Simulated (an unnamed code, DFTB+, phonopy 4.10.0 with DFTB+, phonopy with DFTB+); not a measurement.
# CoSi2 (Fm-3m): cheap methods against DFT phonons, part 2 of 3

Aim: how near do cheap force models come to DFT for the phonons of CoSi2 (Fm-3m)?

unnamed code; DFT PBE, scalar-relativistic, plane waves, PAW (first level; the others are named where they enter).

So far. Step 4 (Tight relaxation): The pressure is down to 0.005 GPa, small enough for phonons. Step 5 (Linear response in the unnamed code): The lowest mode on the 3×3×3 mesh, acoustic ones at Γ apart, lies at 100 cm⁻¹.

The database entry behind the starting cell differs from later determinations by our own check (0.1 to 0.3 % short, probably kX units), so it need not match the best structure at ambient conditions.

### Step 6. Displaced cells, DFTB+ GFN1-xTB

Moving one atom of a 3×3×3 supercell by 0.03 Å and reading all forces gives a row of force constants; symmetry keeps the number of cells small. Extended tight binding keeps a minimal basis and fitted matrix elements, to save cost against DFT; its parameters were fitted to molecules.

This step: GFN1-xTB tight binding, periodic (DFTB+ 25.1).

File forces.py:

```python
import os
import numpy as np
from ase.io import read, write
from ase.units import Rydberg
from ase.calculators.dftb import Dftb
from glob import glob

def calculator(label):
    return Dftb(label=label, directory=label, kpts={'size': (4, 4, 4), 'gamma': True}, Hamiltonian_='xTB', Hamiltonian_Method='GFN1-xTB', Hamiltonian_SCCTolerance=1e-8, Hamiltonian_MaxSCCIterations=200, Hamiltonian_Filling='Fermi { Temperature [K] = 1160 }', Hamiltonian_Mixer='Broyden { MixingParameter = 0.1 }')

forces = []
for name in sorted(glob('POSCAR-*')):
    atoms = read(name, format='vasp')
    atoms.calc = calculator(name.replace('POSCAR', 'disp'))
    forces.append(atoms.get_forces())
    print(name, 'energy', round(atoms.get_potential_energy(), 6), 'eV  largest force', round(float(abs(forces[-1]).max()), 5), 'eV/A', flush=True)
np.save('forces.npy', np.array(forces))
```

File POSCAR:

```
Co Si
 1.0000000000000000
    -2.6798197573339388    0.0000000000000000    2.6798197573339388
     0.0000000000000000    2.6798197573339388    2.6798197573339388
    -2.6798197573339388    2.6798197573339388    0.0000000000000000
 Co  Si 
   1   2
Direct
  0.0000000000000000 -0.0000000000000000 -0.0000000000000000
  0.7500000000000001  0.7500000000000001  0.7500000000000001
  0.2500000000000000  0.2500000000000000  0.2500000000000000
```

File displace.py:

```python
import phonopy
from phonopy.interface.calculator import read_crystal_structure, write_supercells_with_displacements
cell, info = read_crystal_structure('POSCAR', interface_mode='vasp')
ph = phonopy.Phonopy(cell, supercell_matrix=[3, 3, 3], primitive_matrix='P')
ph.generate_displacements(distance=0.03)
write_supercells_with_displacements('vasp', ph.supercell, ph.supercells_with_displacements)
ph.save('phonopy_disp.yaml')
print(len(ph.supercells_with_displacements), 'displaced supercells of', len(ph.supercell), 'atoms')
```

Launch:

```
$ python displace.py
$ OMP_NUM_THREADS=2 python forces.py
```

What it wrote:

```text
POSCAR-001 energy -5308.734771 eV  largest force 0.37072 eV/A
POSCAR-002 energy -5308.7367 eV  largest force 0.28085 eV/A
```

The largest force components lie between 0.28 and 0.37 eV/Å.

### Step 7. From forces to phonons, DFTB+ GFN1-xTB

Forces over shifts give the constants, symmetry fills in the rest, and the drift of the forces is removed so that the acoustic modes vanish at Γ. Only wavevectors that fit the supercell are exact.

File phonons.py:

```python
import numpy as np
import phonopy

ph = phonopy.load('phonopy_disp.yaml', produce_fc=False, is_nac=False)
f = np.load('forces.npy')
ph.forces = f - f.mean(axis=1, keepdims=True)
ph.produce_force_constants()
ph.symmetrize_force_constants()
ph.run_mesh([3, 3, 3], is_gamma_center=True)
m = ph.get_mesh_dict()
for q, w, x in zip(m['qpoints'], m['weights'], m['frequencies']):
    print('q', np.round(q, 4), 'weight', w, 'THz', np.round(x, 3))
ph.run_mesh([15, 15, 15], is_gamma_center=True)
ph.run_thermal_properties(temperatures=[100, 300], cutoff_frequency=0.05)
for t, F, S, C in zip(*ph.thermal_properties.thermal_properties):
    print(f'T {t:.0f} K  F {F:.3f} kJ/mol  S {S:.3f} J/K/mol  Cv {C:.3f} J/K/mol')
```

Launch:

```
$ python phonons.py
```

What it wrote:

```text
<dir> DeprecationWarning: get_mesh_dict() is deprecated. Use the mesh property to access the Mesh result object; its qpoints, weights, frequencies, eigenvectors, and group_velocities attributes replace the dict keys.
  m = ph.get_mesh_dict()
q [0. 0. 0.] weight 1 THz [-0.     0.     0.    11.307 11.307 11.307 11.902 11.902 11.902]
q [0.3333 0.     0.    ] weight 8 THz [ 2.691  2.691  6.498 10.588 10.644 10.644 12.982 12.982 13.036]
q [0.3333 0.3333 0.    ] weight 6 THz [ 3.517  3.517  7.714  9.296  9.296 10.091 12.644 13.724 13.724]
q [-0.3333  0.3333  0.    ] weight 12 THz [ 3.634  5.81   6.09   9.214  9.907 11.986 12.297 13.406 13.642]
T 100 K  F 16.342 kJ/mol  S 13.103 J/K/mol  Cv 23.122 J/K/mol
T 300 K  F 8.818 kJ/mol  S 60.664 J/K/mol  Cv 61.198 J/K/mol
```

Numbers from this step:

```yaml
mean_frequency: 311.6 cm⁻¹
debye_temperature_second_moment: 623 K
logarithmic_mean_frequency: 278.1 cm⁻¹
highest_optical_zone_centre_mode_no_lo_to_term: 397.0 cm⁻¹
lowest_optical_zone_centre_mode: 377.2 cm⁻¹
lowest_mode_on_the_q_mesh_acoustic_ones_at_the_zone_centre_apart: 89.78 cm⁻¹
zero_point_energy_per_atom: 57.96 meV
heat_capacity_at_300_k: 20.40 J/(mol atoms K)
vibrational_entropy_at_300_k: 20.24 J/(mol atoms K)
```

No LO-TO term; unit eigenvectors of the mass-weighted matrix. The modes at Γ (shares of kinetic energy by element, %):

| mode | frequency (cm⁻¹) | symmetry | Co % | Si % |
| --- | --- | --- | --- | --- |
| 1 | 0.0 | T1u | 51 | 49 |
| 2 | 0.0 | T1u | 51 | 49 |
| 3 | 0.0 | T1u | 51 | 49 |
| 4 | 377.2 | T2g | 0 | 100 |
| 5 | 377.2 | T2g | 0 | 100 |
| 6 | 377.2 | T2g | 0 | 100 |
| 7 | 397.0 | T1u | 49 | 51 |
| 8 | 397.0 | T1u | 49 | 51 |
| 9 | 397.0 | T1u | 49 | 51 |

Frequencies (cm⁻¹) at each irreducible wavevector; negative means imaginary. Frequencies by wavevector:

| q (fractions) | star | mode 1 | mode 2 | mode 3 | mode 4 | mode 5 | mode 6 | mode 7 | mode 8 | mode 9 |
| --- | --- | --- | --- | --- | --- | --- | --- | --- | --- | --- |
| 0 0 0 | 1 | 0 | 0 | 0 | 377.2 | 377.2 | 377.2 | 397 | 397 | 397 |
| 0.3333 0 0 | 8 | 89.78 | 89.78 | 216.7 | 353.2 | 355 | 355 | 433.1 | 433.1 | 434.8 |
| 0.3333 0.3333 0 | 6 | 117.3 | 117.3 | 257.3 | 310.1 | 310.1 | 336.6 | 421.8 | 457.8 | 457.8 |
| -0.3333 0.3333 0 | 12 | 121.2 | 193.8 | 203.1 | 307.3 | 330.5 | 399.8 | 410.2 | 447.2 | 455 |

Phonopy, no LO-TO term. The phonon branches at the labelled points (cm⁻¹):

| point | branch 1 | branch 2 | branch 3 | branch 4 | branch 5 | branch 6 | branch 7 | branch 8 | branch 9 |
| --- | --- | --- | --- | --- | --- | --- | --- | --- | --- |
| Γ | 0 | 0 | 0 | 377 | 377 | 377 | 397 | 397 | 397 |
| X | 138 | 138 | 297 | 298 | 298 | 311 | 413 | 469 | 469 |
| U | 128 | 177 | 226 | 308 | 318 | 377 | 414 | 454 | 461 |
| jump to K | 128 | 177 | 226 | 308 | 318 | 377 | 414 | 454 | 461 |
| Γ | 0 | 0 | 0 | 377 | 377 | 377 | 397 | 397 | 397 |
| L | 101 | 101 | 237 | 354 | 354 | 398 | 409 | 440 | 440 |
| W | 136 | 201 | 201 | 301 | 311 | 416 | 420 | 420 | 467 |
| X | 138 | 138 | 297 | 298 | 298 | 311 | 413 | 469 | 469 |

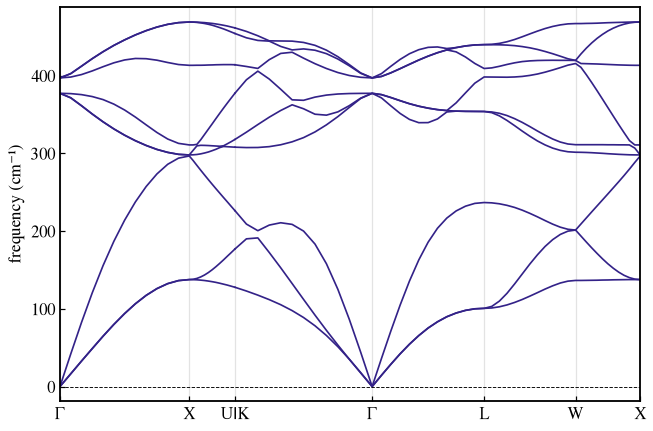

Phonon branches along the path.

The phonon density of states has structure finer than the step of the table below, so its rows give means over 50 cm⁻¹, whole bins alone (the curve runs from -10 to 493 cm⁻¹). Peaks (cm⁻¹: height): Co 125.9: 0.0203, 223.9: 0.0205, 438.9: 0.0218; Si 110.1: 0.0106, 223.9: 0.00859, 312.4: 0.0430, 419.9: 0.0447, 438.9: 0.0478.

Phonopy on the run's constants, 19x19x19 mesh, Gaussian sigma 3.6 cm-1. Table of phonon density of states by wavenumber; means over each step; values in 1/cm⁻¹/cell:

| wavenumber (cm⁻¹) | Co | Si |
| --- | --- | --- |
| 50 | 0.00146 | 0.00121 |
| 100 | 0.0126 | 0.00748 |
| 150 | 0.0106 | 0.00534 |
| 200 | 0.00922 | 0.00397 |
| 250 | 0.00546 | 0.00244 |
| 300 | 6.3e-4 | 0.0185 |
| 350 | 0.00177 | 0.0302 |
| 400 | 0.00466 | 0.0200 |
| 450 | 0.0136 | 0.0308 |

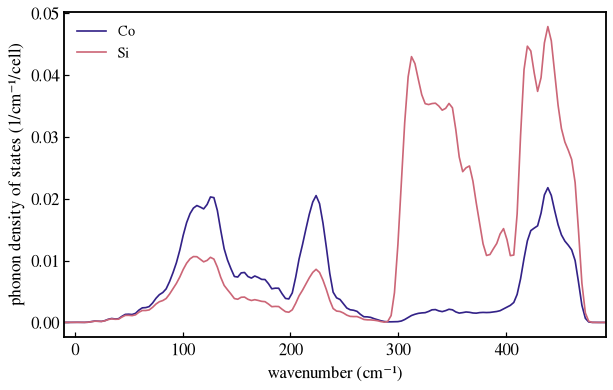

Phonon density of states against wavenumber.

Harmonic thermodynamic functions per atom, summed over the density of states scaled to three modes an atom; melting is ignored. Thermodynamic functions:

| T (K) | F_vib (meV/atom) | S (J/mol-atom/K) | C_V (J/mol-atom/K) |
| --- | --- | --- | --- |
| 0 | 57.96 | 0 | 0 |
| 50 | 57.81 | 1.071 | 2.573 |
| 100 | 56.45 | 4.379 | 7.711 |
| 200 | 47.63 | 12.71 | 16.43 |
| 300 | 30.43 | 20.24 | 20.4 |
| 400 | 6.16 | 26.38 | 22.2 |
| 500 | -23.88 | 31.45 | 23.13 |
| 600 | -58.75 | 35.72 | 23.66 |
| 700 | -97.71 | 39.39 | 23.99 |
| 800 | -140.2 | 42.61 | 24.21 |
| 900 | -185.9 | 45.47 | 24.36 |
| 1000 | -234.4 | 48.04 | 24.47 |

The highest mode goes from 384 cm⁻¹ in the first level to 469 cm⁻¹ in the same cell, which was relaxed with PBE and not with GFN1-xTB.

### Step 8. The two compared: unnamed-code PBE and DFTB+ GFN1-xTB

Modes are matched by rank at each shared wavevector, so modes of unlike symmetry can be paired where their order differs.

Worked out from the results:

| Property | Result |
| --- | --- |
| root-mean-square difference | 54.05 cm⁻¹ |
| largest difference | 88.46 cm⁻¹ |
| root-mean-square difference on the path | 53.2 cm⁻¹ |
| largest difference on the path | 91.2 cm⁻¹ |

The 12 of 33 modes that differ most. Frequencies side by side:

| q (reciprocal lattice) | mode | unnamed-code PBE (cm⁻¹) | DFTB+ GFN1-xTB (cm⁻¹) |
| --- | --- | --- | --- |
| 0 0 0 | 7 | 331.8 | 397 |
| 0 0 0 | 8 | 331.8 | 397 |
| 0 0 0 | 9 | 331.8 | 397 |
| 0 0 0.3333 | 7 | 350.9 | 433.1 |
| 0 0 0.3333 | 8 | 350.9 | 433.1 |
| 0 0 0.3333 | 9 | 361.9 | 434.8 |
| 0 0.3333 0.3333 | 7 | 369.3 | 421.8 |
| 0 0.3333 0.3333 | 8 | 369.3 | 457.8 |
| 0 0.3333 0.3333 | 9 | 373.7 | 457.8 |
| 0 0.3333 -0.3333 | 6 | 325.2 | 399.8 |
| 0 0.3333 -0.3333 | 8 | 365.9 | 447.2 |
| 0 0.3333 -0.3333 | 9 | 377.4 | 455 |

Lines: unnamed-code PBE. The phonon branches at the labelled points (cm⁻¹):

| point | branch 1 | branch 2 | branch 3 | branch 4 | branch 5 | branch 6 | branch 7 | branch 8 | branch 9 |
| --- | --- | --- | --- | --- | --- | --- | --- | --- | --- |
| Γ | 0 | 0 | 0 | 331 | 331 | 331 | 332 | 332 | 332 |
| X | 183 | 183 | 262 | 272 | 272 | 285 | 376 | 378 | 378 |
| U | 161 | 227 | 243 | 261 | 282 | 314 | 367 | 371 | 378 |
| K | 161 | 227 | 243 | 261 | 282 | 314 | 367 | 371 | 378 |
| Γ | 0 | 0 | 0 | 331 | 331 | 331 | 332 | 332 | 332 |
| L | 109 | 109 | 280 | 306 | 306 | 332 | 344 | 354 | 354 |
| W | 194 | 229 | 229 | 257 | 273 | 342 | 342 | 371 | 384 |
| X | 183 | 183 | 262 | 272 | 272 | 285 | 376 | 378 | 378 |

The same for DFTB+ GFN1-xTB:

(Unchanged from step 7.)

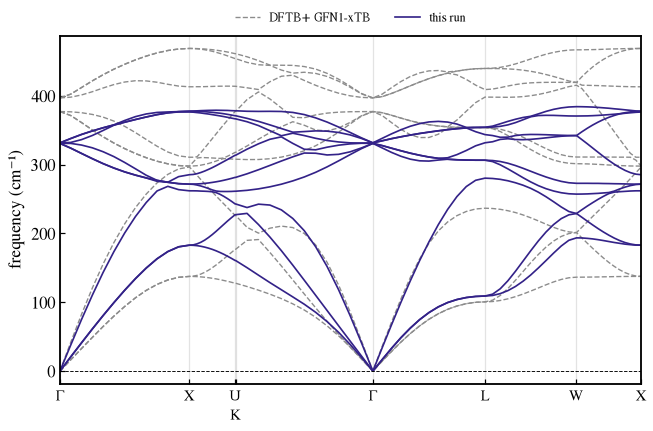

Phonon branches along the path; dashed: DFTB+ GFN1-xTB.

Differences on the mesh leave out the acoustic modes at Γ and count each listed wavevector once.

The largest difference on the solved modes is 88.5 cm⁻¹, 23 % of the first level's highest frequency, between 369 and 458 cm⁻¹ as paired by rank.

### Step 9. The level's own cell, DFTB+ GFN1-xTB

A level has its own equilibrium cell, which is sought here; levels that aren't relaxed below take the first one's cell. 

File relax.py:

```python
import os
import numpy as np
from ase.io import read, write
from ase.units import Rydberg
from ase.calculators.dftb import Dftb
from ase.constraints import FixSymmetry
from ase.optimize import BFGS
from ase.filters import FrechetCellFilter

def calculator(label):
    return Dftb(label=label, directory=label, kpts={'size': (12, 12, 12), 'gamma': True}, Hamiltonian_='xTB', Hamiltonian_Method='GFN1-xTB', Hamiltonian_SCCTolerance=1e-8, Hamiltonian_MaxSCCIterations=200, Hamiltonian_Filling='Fermi { Temperature [K] = 1160 }', Hamiltonian_Mixer='Broyden { MixingParameter = 0.1 }')

atoms = read('POSCAR')
atoms.set_constraint(FixSymmetry(atoms))
atoms.calc = calculator('relax')
opt = BFGS(FrechetCellFilter(atoms), trajectory='relax.traj')
if not opt.run(fmax=0.002, steps=60):
    raise RuntimeError('relaxation not converged')
print('cell', atoms.cell.cellpar().round(4), 'volume per atom', round(atoms.get_volume() / len(atoms), 4))
atoms.set_constraint()
if not os.environ.get('OMPI_COMM_WORLD_RANK', '0').strip('0'):
    write('POSCAR_relaxed', atoms, format='vasp', direct=True, parallel=False)
```

POSCAR is that of step 6.

Launch:

```
$ OMP_NUM_THREADS=2 python relax.py
```

What it wrote:

```text
[clock times left out]
Step          Energy          fmax
BFGS:    0     -196.620098        1.153586
BFGS:    1     -196.666131        0.860789
BFGS:    2     -196.722715        0.090966
BFGS:    3     -196.722239        0.008369
BFGS:    4     -196.722113        0.000092
cell [ 3.8809  3.8809  3.8809 60.     60.     60.    ] volume per atom 13.7772
```

The steps of the relaxation:

| step | energy less that of the first step (eV) | volume (Å³) |
| --- | --- | --- |
| 1 | 0.0000 | 38.49 |
| 2 | -0.0460 | 39.13 |
| 3 | -0.1026 | 41.07 |
| 4 | -0.1021 | 41.31 |
| 5 | -0.1020 | 41.33 |

| conventional cell, symmetrised | before | after | change |
| --- | --- | --- | --- |
| a (Å) | 5.360 | 5.488 | +2.4 % |
| b (Å) | 5.360 | 5.488 | +2.4 % |
| c (Å) | 5.360 | 5.488 | +2.4 % |
| volume (Å³/atom) | 12.83 | 13.78 | +7.4 % |

The relaxed structure:

```
Co Si
1.0
    -2.74421    0.00000    2.74421
     0.00000    2.74421    2.74421
    -2.74421    2.74421    0.00000
Co Si
1 2
Cartesian
  0.0000 0.0000 0.0000
  -4.1163 4.1163 4.1163
  -1.3721 1.3721 1.3721
```

Numbers from this step:

```yaml
volume_per_atom: 13.78 Å³
```

Its volume is 7.4 % above that of the first level.

### Step 10. Forces on displaced supercells, DFTB+ GFN1-xTB (own cell)

forces.py is that of step 6.

File POSCAR:

```
Co Si
 1.0000000000000000
    -2.7442122999999996    0.0000000000000000    2.7442122999999996
     0.0000000000000000    2.7442122999999996    2.7442123000000000
    -2.7442122999999996    2.7442122999999996    0.0000000000000000
 Co  Si 
   1   2
Direct
 -0.0000000000000000  0.0000000000000000  0.0000000000000000
  0.7500000000000000  0.7500000000000000  0.7500000000000000
  0.2500000000000000  0.2500000000000001  0.2499999999999999
```

displace.py is that of step 6.

Launch:

```
$ python displace.py
$ OMP_NUM_THREADS=2 python forces.py
```

What it wrote:

```text
POSCAR-001 energy -5311.491584 eV  largest force 0.2569 eV/A
POSCAR-002 energy -5311.492924 eV  largest force 0.19582 eV/A
```

The largest force components lie between 0.20 and 0.26 eV/Å.

### Step 11. From forces to phonons, DFTB+ GFN1-xTB (own cell)

phonons.py is that of step 7.

Launch:

```
$ python phonons.py
```

What it wrote:

```text
<dir> DeprecationWarning: get_mesh_dict() is deprecated. Use the mesh property to access the Mesh result object; its qpoints, weights, frequencies, eigenvectors, and group_velocities attributes replace the dict keys.
  m = ph.get_mesh_dict()
q [0. 0. 0.] weight 1 THz [-0.     0.     0.     9.197  9.197  9.197  9.859  9.859  9.859]
q [0.3333 0.     0.    ] weight 8 THz [ 2.278  2.278  5.485  8.835  8.835  8.975 10.789 10.789 10.928]
q [0.3333 0.3333 0.    ] weight 6 THz [ 2.961  2.961  6.453  7.782  7.782  8.605 10.56  11.289 11.289]
q [-0.3333  0.3333  0.    ] weight 12 THz [ 2.959  4.867  5.325  7.827  8.399 10.053 10.288 11.013 11.281]
T 100 K  F 13.418 kJ/mol  S 17.601 J/K/mol  Cv 29.352 J/K/mol
T 300 K  F 4.156 kJ/mol  S 71.753 J/K/mol  Cv 64.852 J/K/mol
```

Numbers from this step:

```yaml
mean_frequency: 260.5 cm⁻¹
debye_temperature_second_moment: 519 K
logarithmic_mean_frequency: 233.1 cm⁻¹
highest_optical_zone_centre_mode_no_lo_to_term: 328.9 cm⁻¹
lowest_optical_zone_centre_mode: 306.8 cm⁻¹
lowest_mode_on_the_q_mesh_acoustic_ones_at_the_zone_centre_apart: 76 cm⁻¹
zero_point_energy_per_atom: 48.45 meV
heat_capacity_at_300_k: 21.62 J/(mol atoms K)
vibrational_entropy_at_300_k: 23.93 J/(mol atoms K)
```

No LO-TO term; unit eigenvectors of the mass-weighted matrix. Modes at Γ, with each element's share of the kinetic energy:

| mode | frequency (cm⁻¹) | symmetry | Co % | Si % |
| --- | --- | --- | --- | --- |
| 1 | 0.0 | T1u | 51 | 49 |
| 2 | 0.0 | T1u | 51 | 49 |
| 3 | 0.0 | T1u | 51 | 49 |
| 4 | 306.8 | T2g | 0 | 100 |
| 5 | 306.8 | T2g | 0 | 100 |
| 6 | 306.8 | T2g | 0 | 100 |
| 7 | 328.9 | T1u | 49 | 51 |
| 8 | 328.9 | T1u | 49 | 51 |
| 9 | 328.9 | T1u | 49 | 51 |

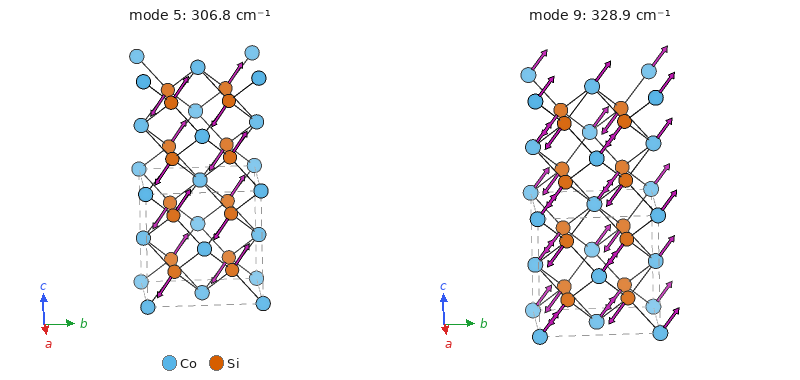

Displacement patterns of modes 5 and 9 at Γ; arrows are exaggerated. 1×1×2 conventional cells are drawn. Some periodic images of atoms are drawn too.

Frequencies (cm⁻¹) at each irreducible wavevector; negative means imaginary. Frequencies by wavevector:

| q (fractions) | star | mode 1 | mode 2 | mode 3 | mode 4 | mode 5 | mode 6 | mode 7 | mode 8 | mode 9 |
| --- | --- | --- | --- | --- | --- | --- | --- | --- | --- | --- |
| 0 0 0 | 1 | 0 | 0 | 0 | 306.8 | 306.8 | 306.8 | 328.9 | 328.9 | 328.9 |
| 0.3333 0 0 | 8 | 76 | 76 | 183 | 294.7 | 294.7 | 299.4 | 359.9 | 359.9 | 364.5 |
| 0.3333 0.3333 0 | 6 | 98.77 | 98.77 | 215.2 | 259.6 | 259.6 | 287 | 352.2 | 376.6 | 376.6 |
| -0.3333 0.3333 0 | 12 | 98.71 | 162.3 | 177.6 | 261.1 | 280.1 | 335.3 | 343.2 | 367.4 | 376.3 |

Phonopy, no LO-TO term. The phonon branches at the labelled points (cm⁻¹):

| point | branch 1 | branch 2 | branch 3 | branch 4 | branch 5 | branch 6 | branch 7 | branch 8 | branch 9 |
| --- | --- | --- | --- | --- | --- | --- | --- | --- | --- |
| Γ | 0 | 0 | 0 | 307 | 307 | 307 | 329 | 329 | 329 |
| X | 113 | 113 | 250 | 254 | 254 | 266 | 339 | 386 | 386 |
| U | 104 | 148 | 196 | 262 | 270 | 317 | 343 | 374 | 381 |
| jump to K | 104 | 148 | 196 | 262 | 270 | 317 | 343 | 374 | 381 |
| Γ | 0 | 0 | 0 | 307 | 307 | 307 | 329 | 329 | 329 |
| L | 84 | 84 | 204 | 296 | 296 | 341 | 342 | 366 | 366 |
| W | 108 | 174 | 174 | 256 | 267 | 343 | 350 | 350 | 383 |
| X | 113 | 113 | 250 | 254 | 254 | 266 | 339 | 386 | 386 |

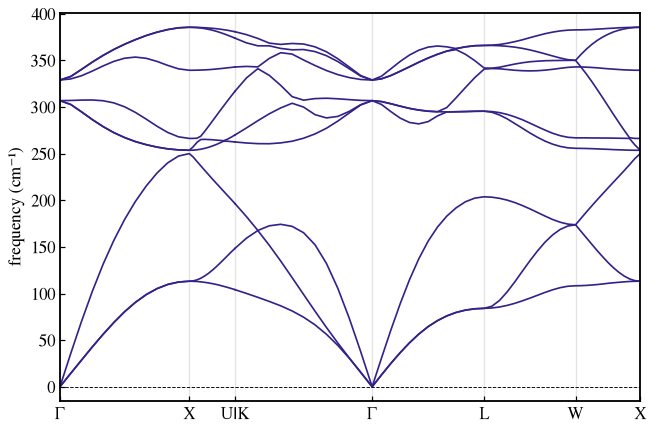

Phonon branches along the path.

The phonon density of states has structure finer than the step of the table below, so its rows give means over 25 cm⁻¹, whole bins alone (the curve runs from -10 to 407 cm⁻¹). Peaks (cm⁻¹: height): Co 102.7: 0.0248, 189.2: 0.0214, 364.9: 0.0306; Si 92.2: 0.0134, 267.9: 0.0538, 364.9: 0.0677.

Phonopy on the run's constants, 17x17x17 mesh, Gaussian sigma 3.0 cm-1. Table of phonon density of states by wavenumber; means over each step; values in 1/cm⁻¹/cell:

| wavenumber (cm⁻¹) | Co | Si |
| --- | --- | --- |
| 25 | 4.8e-4 | 4.3e-4 |
| 50 | 0.00223 | 0.00180 |
| 75 | 0.0103 | 0.00661 |
| 100 | 0.0229 | 0.0121 |
| 125 | 0.00965 | 0.00487 |
| 150 | 0.00799 | 0.00373 |
| 175 | 0.0114 | 0.00480 |
| 200 | 0.0125 | 0.00537 |
| 225 | 0.00174 | 8.4e-4 |
| 250 | 3.5e-4 | 0.0135 |
| 275 | 0.00189 | 0.0489 |
| 300 | 0.00166 | 0.0344 |
| 325 | 0.00253 | 0.0150 |
| 350 | 0.0148 | 0.0450 |
| 375 | 0.0194 | 0.0422 |

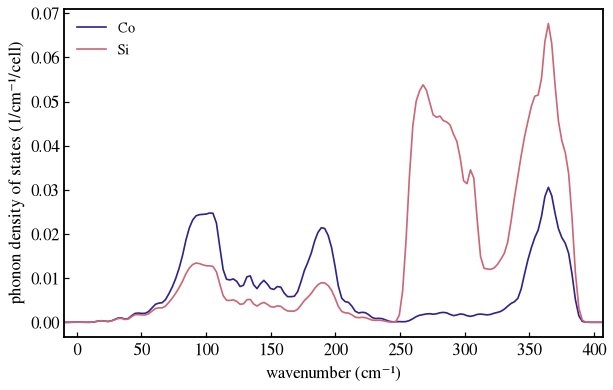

Phonon density of states against wavenumber.

Harmonic thermodynamic functions per atom, summed over the density of states scaled to three modes an atom; melting is ignored. Thermodynamic functions:

| T (K) | F_vib (meV/atom) | S (J/mol-atom/K) | C_V (J/mol-atom/K) |
| --- | --- | --- | --- |
| 0 | 48.45 | 0 | 0 |
| 50 | 48.22 | 1.578 | 3.46 |
| 100 | 46.35 | 5.877 | 9.787 |
| 200 | 35.07 | 15.76 | 18.4 |
| 300 | 14.33 | 23.93 | 21.62 |
| 400 | -13.93 | 30.36 | 22.98 |
| 500 | -48.18 | 35.57 | 23.66 |
| 600 | -87.36 | 39.92 | 24.04 |
| 700 | -130.7 | 43.64 | 24.27 |
| 800 | -177.7 | 46.89 | 24.43 |
| 900 | -227.8 | 49.78 | 24.53 |
| 1000 | -280.8 | 52.37 | 24.61 |

The highest mode goes from 384.3 cm⁻¹ in the first level to 385.5 cm⁻¹, in a cell 7.4 % larger.

(Part 2 of 3 ends here.)

[Host names and launcher messages were left out of these logs when they were recorded.]

[Logs are printed without paths, hosts, clocks, repeated set-up lines and the standing remarks that a program may print on its own settings, such as how far it seeks lower states.]

[Hosts, paths, dates, database ids (printed as entryN), source tags and the programs' standing remarks are cut or masked in the printed files.]
